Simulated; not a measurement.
# Valence photoemission of Li₅In₄: which shell makes which peak

Li₅In₄ in the trigonal space group P3̄m1, with a = 4.746 Å and c = 8.843 Å. Calculated with the LDA functional (a plane-wave cutoff of 420 eV and 12 × 12 × 4 k-points); the density of states was taken on 12 × 12 × 6 k-points. Each shell's density of states is weighted with its atomic cross section and its angular factor (unpolarised light, analyser at 60°) and broadened (Gaussian of 0.35 eV, Lorentzian of 0.1 eV growing by 0.03 eV per eV of depth).

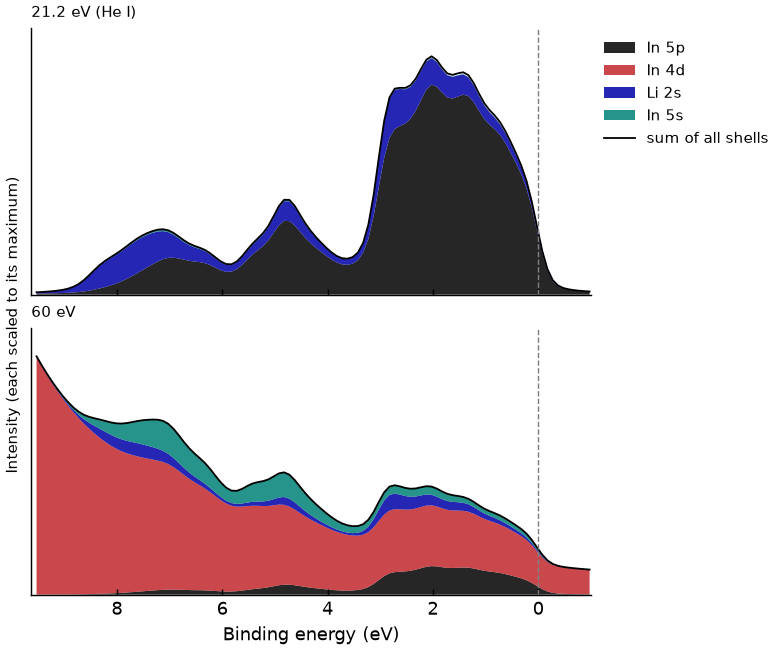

At 21.2 eV the plotted intensity is mainly In 5p (81 %) with Li 2s (18 %). At 60 eV the plotted intensity is mostly In 4d (77 %). The share of In 4d grows the most on going to the higher photon energy. Between 21.2 and 60 eV the cross section per electron falls by a factor of 21 for In 5p and of 7.9 for Li 2s. Another strong line lies outside the plot: In 4d at 14.4 eV (with 60 eV photons). Measured levels of such inner shells lie deeper. Spin–orbit coupling, left out here, splits the In 4d line. With the lifetime broadening chosen here, its tail reaches into the plot and counts in the shares.

The levels are Kohn–Sham ones, so measured peaks can lie elsewhere, and satellites and background are missing. The run has no spin–orbit coupling, which matters for In. The run says nothing on whether this crystal structure is the stable one.

Run time: 16 s on 4 threads of Intel Xeon Platinum 8488C (Sapphire Rapids), shared host (SCF, states at listed k-points, bands and DOS, LDA, Li5In4, 9 atoms, k-mesh 12×12×4, cutoff 420 eV, dense mesh 12×12×6).
